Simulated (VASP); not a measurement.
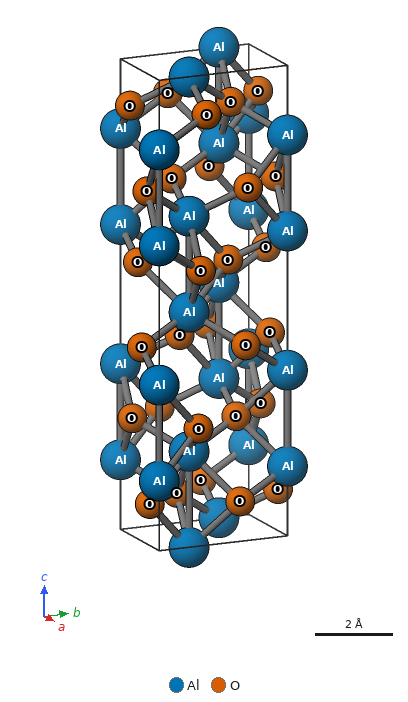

The structure (ball-and-stick view of the cell 3 times as large as that of the calculation, set on its symmetry axes, seen slightly off an axis).

**Band-structure run, with input and output: Al$_{2}$O$_{3}$ (part 1 of 2)**

System: Al$_{2}$O$_{3}$ (R-3c, 10 atoms in the cell).
Method: Kohn-Sham DFT of a periodic cell, LDA, VASP PAW LDA potentials, recommended, no spin polarisation (VASP 6.6.1).

The structure derives from a Materials Project entry.

### INCAR
```
SYSTEM = Al2O3
ALGO = Normal ; EDIFF = 1E-6
ENCUT = 300 ; GGA = CA
ISIF = 2 ; ISMEAR = 0
KPAR = 4 ; LASPH = .TRUE.
LCHARG = .FALSE. ; LREAL = .FALSE.
LWAVE = .FALSE. ; NELM = 80
PREC = Accurate ; SIGMA = 0.02
```

### KPOINTS
```
k-points
0
G
  3 3 3
  0 0 0
```

### KPOINTS_OPT
```
path GLB1,BZGX,QFP1Z,LP
10
line-mode
reciprocal
 0.0000000000  0.0000000000  0.0000000000  G
 0.5000000000  0.0000000000  0.0000000000  L

 0.5000000000  0.0000000000  0.0000000000  L
 0.5000000000  0.2337696952 -0.2337696952  B1

 0.7662303048  0.5000000000  0.2337696952  B
 0.5000000000  0.5000000000  0.5000000000  Z

 0.5000000000  0.5000000000  0.5000000000  Z
 0.0000000000  0.0000000000  0.0000000000  G

 0.0000000000  0.0000000000  0.0000000000  G
 0.3668848476  0.0000000000 -0.3668848476  X

 0.6331151524  0.3668848476  0.0000000000  Q
 0.5000000000  0.5000000000  0.0000000000  F

 0.5000000000  0.5000000000  0.0000000000  F
 0.6331151524  0.6331151524  0.2337696952  P1

 0.6331151524  0.6331151524  0.2337696952  P1
 0.5000000000  0.5000000000  0.5000000000  Z

 0.5000000000  0.0000000000  0.0000000000  L
 0.7662303048  0.3668848476  0.3668848476  P
```

### POSCAR
```
Al2O3                                   
1.0
    2.2900436240      1.3221573033      4.1418619746
   -2.2900436240      1.3221573033      4.1418619746
    0.0000000000     -2.6443146065      4.1418619746
  Al              O             
     4     6
Direct
     0.6479784795741776    0.6479784795741776    0.6479784795741776
     0.8520215204258224    0.8520215204258224    0.8520215204258224
     0.1479784795741778    0.1479784795741778    0.1479784795741778
     0.3520215204258222    0.3520215204258222    0.3520215204258222
     0.4437457560321865    0.0562542439678135    0.7500000000000000
     0.9437457560320549    0.2499999999998684    0.5562542439680767
     0.0562542439679451    0.7500000000001316    0.4437457560319234
     0.7499999999998684    0.4437457560320550    0.0562542439680767
     0.2500000000001316    0.5562542439679451    0.9437457560319233
     0.5562542439678136    0.9437457560321864    0.2500000000000000
```

Run on 4 threads of Intel Xeon @ 2.50GHz (Skylake/Cascade Lake), 64 GiB of memory available, shared host.

Command:
```bash
cat potpaw_LDA.64/Al/POTCAR potpaw_LDA.64/O/POTCAR > POTCAR
mpirun -np 4 vasp_std > vasp.out
```

### OSZICAR
```
N       E                     dE             d eps       ncg     rms          rms(c)
DAV:   1     0.161807783667E+03    0.16181E+03   -0.19310E+04   360   0.100E+03
DAV:   2    -0.835442593792E+02   -0.24535E+03   -0.24249E+03   450   0.263E+02
DAV:   3    -0.907701389603E+02   -0.72259E+01   -0.72132E+01   432   0.512E+01
DAV:   4    -0.908136988450E+02   -0.43560E-01   -0.43529E-01   432   0.443E+00
DAV:   5    -0.908141437509E+02   -0.44491E-03   -0.44484E-03   420   0.430E-01    0.170E+01
DAV:   6    -0.839901908690E+02    0.68240E+01   -0.22886E+01   414   0.256E+01    0.746E+00
DAV:   7    -0.836593693362E+02    0.33082E+00   -0.87371E-01   414   0.475E+00    0.365E+00
DAV:   8    -0.835516536013E+02    0.10772E+00   -0.64417E-02   420   0.194E+00    0.620E-01
DAV:   9    -0.835467267184E+02    0.49269E-02   -0.10018E-02   432   0.542E-01    0.286E-01
DAV:  10    -0.835467247194E+02    0.19990E-05   -0.31446E-04   426   0.114E-01    0.574E-02
[... 112 further cycles ...]
DAV:   7     0.146854306612E+03   -0.17455E-05      352
DAV:   8     0.146854306540E+03   -0.72280E-07      288
       N       E                     dE             ncg
DAV:   1     0.160138800351E+04   -0.49648E+04      360
DAV:   2     0.190793503379E+03   -0.14106E+04      444
DAV:   3     0.145866252202E+03   -0.44927E+02      432
DAV:   4     0.145580801035E+03   -0.28545E+00      432
DAV:   5     0.145577335467E+03   -0.34656E-02      432
DAV:   6     0.145577266124E+03   -0.69343E-04      432
DAV:   7     0.145577264442E+03   -0.16820E-05      336
DAV:   8     0.145577264365E+03   -0.77079E-07      288
```

### Parts of OUTCAR
```
SYSTEM = Al2O3
   EDIFF = 1E-6
   ENCUT = 300
   GGA = CA
   ISIF = 2
   ISMEAR = 0
   LASPH = .TRUE.
   LREAL = .FALSE.
   NELM = 80
   PREC = Accurate

 ion  position               nearest neighbor table
   1  0.648  0.648  0.648-   6 1.78  10 1.78   9 1.78   5 1.89   8 1.89   7 1.89   2 2.54   4 2.68
                             4 2.68   4 2.68   2 3.09   2 3.09   2 3.09   3 3.36   3 3.36   3 3.36
   2  0.852  0.852  0.852-   9 1.78  10 1.78   6 1.78   5 1.89   7 1.89   8 1.89   1 2.54   3 2.68
                             3 2.68   3 2.68   1 3.09   1 3.09   1 3.09   4 3.36   4 3.36   4 3.36
   3  0.148  0.148  0.148-   8 1.78   5 1.78   7 1.78  10 1.89   6 1.89   9 1.89   4 2.54   2 2.68
                             2 2.68   2 2.68   4 3.09   4 3.09   4 3.09   1 3.36   1 3.36   1 3.36
   4  0.352  0.352  0.352-   7 1.78   5 1.78   8 1.78  10 1.89   9 1.89   6 1.89   3 2.54   1 2.68
                             1 2.68   1 2.68   3 3.09   3 3.09   3 3.09   2 3.36   2 3.36   2 3.36
   5  0.444  0.056  0.750-   3 1.78   4 1.78   1 1.89   2 1.89
   6  0.944  0.250  0.556-   1 1.78   2 1.78   3 1.89   4 1.89
   7  0.056  0.750  0.444-   4 1.78   3 1.78   2 1.89   1 1.89
   8  0.750  0.444  0.056-   3 1.78   4 1.78   1 1.89   2 1.89
   9  0.250  0.556  0.944-   2 1.78   1 1.78   4 1.89   3 1.89
  10  0.556  0.944  0.250-   1 1.78   2 1.78   3 1.89   4 1.89

  LATTYP: Found a trigonal (rhomboedric) cell.
 ALAT       =     4.9140024777
 COS(alpha) =     0.5656430603

  Lattice vectors:

 A1 = (   2.2900436240,   1.3221573033,   4.1418619746)
 A2 = (  -2.2900436240,   1.3221573033,   4.1418619746)
 A3 = (   0.0000000000,  -2.6443146065,   4.1418619746)

Analysis of symmetry for initial positions (statically):
=====================================================================
 Subroutine PRICEL returns:
 Original cell was already a primitive cell.

 Routine SETGRP: Setting up the symmetry group for a
 trigonal (rhombohedral) supercell.

 Subroutine GETGRP returns: Found 12 space group operations
 (whereof  6 operations were pure point group operations)
 out of a pool of 12 trial point group operations.

The static configuration has the point symmetry S_6 .
 The point group associated with its full space group is D_3d.

Analysis of symmetry for dynamics (positions and initial velocities):
=====================================================================
 Subroutine PRICEL returns:
 Original cell was already a primitive cell.

 Routine SETGRP: Setting up the symmetry group for a
 trigonal (rhombohedral) supercell.

 Subroutine GETGRP returns: Found 12 space group operations
 (whereof  6 operations were pure point group operations)
 out of a pool of 12 trial point group operations.

The dynamic configuration has the point symmetry S_6 .
 The point group associated with its full space group is D_3d.

 Subroutine INISYM returns: Found 12 space group operations
 (whereof  6 operations are pure point group operations),
 and found     1 'primitive' translations

----------------------------------------------------------------------------------------

                                     Primitive cell

  volume of cell :      75.2443

  direct lattice vectors                    reciprocal lattice vectors
     2.290043624  1.322157303  4.141861975     0.218336452  0.126056609  0.080479102
    -2.290043624  1.322157303  4.141861975    -0.218336452  0.126056609  0.080479102
     0.000000000 -2.644314607  4.141861975     0.000000000 -0.252113219  0.080479102

  length of vectors
     4.914002478  4.914002478  4.914002478     0.264646861  0.264646861  0.264646861

  position of ions in fractional coordinates (direct lattice)
     0.647978480  0.647978480  0.647978480
     0.852021520  0.852021520  0.852021520
     0.147978480  0.147978480  0.147978480
     0.352021520  0.352021520  0.352021520
     0.443745756  0.056254244  0.750000000
     0.943745756  0.250000000  0.556254244
     0.056254244  0.750000000  0.443745756
     0.750000000  0.443745756  0.056254244
     0.250000000  0.556254244  0.943745756
     0.556254244  0.943745756  0.250000000

  ion indices of the primitive-cell ions
   primitive index   ion index
                 1           1
                 2           2
                 3           3
                 4           4
                 5           5
                 6           6
                 7           7
                 8           8
                 9           9
                10          10

----------------------------------------------------------------------------------------

 KPOINTS: k-points

Automatic generation of k-mesh.
 Grid dimensions read from file:
 generate k-points for:    3    3    3

 Generating k-lattice:

  Cartesian coordinates                     Fractional coordinates (reciprocal lattice)
     0.072778817  0.042018870  0.026826367     0.333333333  0.000000000  0.000000000
    -0.072778817  0.042018870  0.026826367     0.000000000  0.333333333  0.000000000
     0.000000000 -0.084037740  0.026826367     0.000000000  0.000000000  0.333333333

  Length of vectors
     0.088215620  0.088215620  0.088215620

  Shift w.r.t. Gamma in fractional coordinates (k-lattice)
     0.000000000  0.000000000  0.000000000

 Subroutine IBZKPT returns following result:
 ===========================================

 Found      6 irreducible k-points:

 Following reciprocal coordinates:
            Coordinates               Weight
  0.000000  0.000000  0.000000      1.000000
  0.333333 -0.000000  0.000000      6.000000
  0.333333  0.333333  0.000000      6.000000
 -0.333333  0.333333  0.000000      6.000000
  0.333333  0.333333  0.333333      2.000000
 -0.333333  0.333333  0.333333      6.000000
   k-points           NKPTS =      6   k-points in BZ     NKDIM =      6   number of bands    NBANDS=     30
   number of dos      NEDOS =    301   number of ions     NIONS =     10
   total plane-waves  NPLWV =  21952
   dimension x,y,z NGX =    28 NGY =   28 NGZ =   28
   dimension x,y,z NGXF=    56 NGYF=   56 NGZF=   56
   ions per type =               4   6
   NGX,Y,Z   is equivalent  to a cutoff of   9.47,  9.47,  9.47 a.u.
   NGXF,Y,Z  is equivalent  to a cutoff of  18.95, 18.95, 18.95 a.u.
 SYSTEM =  Al2O3
   PREC   = accura    normal or accurate (medium, high low for compatibility)
   ISTART =      0    job   : 0-new  1-cont  2-samecut
   ICHARG =      2    charge: 1-file 2-atom 10-const
   ISPIN  =      1    spin polarized calculation?
   LNONCOLLINEAR =      F non collinear calculations
   LSORBIT =      F    spin-orbit coupling
   LASPH  =      T    aspherical Exc in radial PAW
   ENCUT  =  300.0 eV  22.05 Ry    4.70 a.u.   6.94  6.94  6.94*2*pi/ulx,y,z
   NELM   =     80;   NELMIN=  2; NELMDL= -5     # of ELM steps
   EDIFF  = 0.1E-05   stopping-criterion for ELM
   LREAL  =      F    real-space projection
   EDIFFG = 0.1E-04   stopping-criterion for IOM
   NSW    =      0    number of steps for IOM
   IBRION =     -1    ionic relax: 0-MD 1-quasi-New 2-CG
   NFREE  =      0    steps in history (QN), initial steepest desc. (CG)
   ISIF   =      2    stress and relaxation
   ISYM   =      2    0-nonsym 1-usesym 2-fastsym
   POTIM  = 0.5000    time-step for ionic-motion
   TEBEG  =    0.0;   TEEND  =   0.0 temperature during run
   PSTRESS=    0.0 pullay stress
   NELECT =      48.0000    total number of electrons
   NUPDOWN=      -1.0000    fix difference up-down
   EMIN   =  10.00;   EMAX   =-10.00  energy-range for DOS
   EFERMI =   0.00;   METHOD = LEGACY
   ISMEAR =     0;   SIGMA  =   0.02  broadening in eV -4-tet -1-fermi 0-gaus
   EFERMI_NEDOS =   21; number of points for ismear=-14 and -15
   IALGO  =     38    algorithm
   IMIX   =      4    mixing-type and parameters
     AMIX     =   0.40;   BMIX     =  1.00
     AMIX_MAG =   1.60;   BMIX_MAG =  1.00
  volume/ion in A,a.u.               =       7.52        50.78
  Fermi-wavevector in a.u.,A,eV,Ry     =   1.409280  2.663153 27.022129  1.986070
  Thomas-Fermi vector in A             =   2.531352
   LORBIT       =      0    0 simple, 1 ext, 2 COOP (PROOUT), +10 PAW based schemes
   GGA     = CA    functional components
   LHFCALC =     F    Hartree Fock is set to
   AEXX    =    0.0000 exact exchange contribution
   IVDW    =     0    specifies the selected vdW correction
   LEPSILON=     F    determine dielectric tensor
   LRPA    =     F    only Hartree local field effects (RPA)
 non-spin polarized calculation
 Gauss-broadening in eV      SIGMA  =   0.02
  energy-cutoff  :      300.00
  volume of cell :       75.24
 maximum number of plane-waves:       899
   NGX = 13   NGY = 13   NGZ = 13

 number of electron      47.9999931 magnetization

 Free energy of the ion-electron system (eV)
  ---------------------------------------------------
  ext. energy  EPLUGINS =         0.00000000
  ---------------------------------------------------
  free energy    TOTEN  =       -83.54672002 eV

  energy without entropy =      -83.54672002  energy(sigma->0) =      -83.54672002

 E-fermi :   7.3458     XC(G=0): -12.7785     alpha+bet :-19.0094
```

The LDA band structure behind this (10 atoms in its input) took 26 s (wall time) on 4 MPI ranks of Intel Xeon Platinum 8259CL (Skylake/Cascade Lake). The machine was shared, so the time is rough.
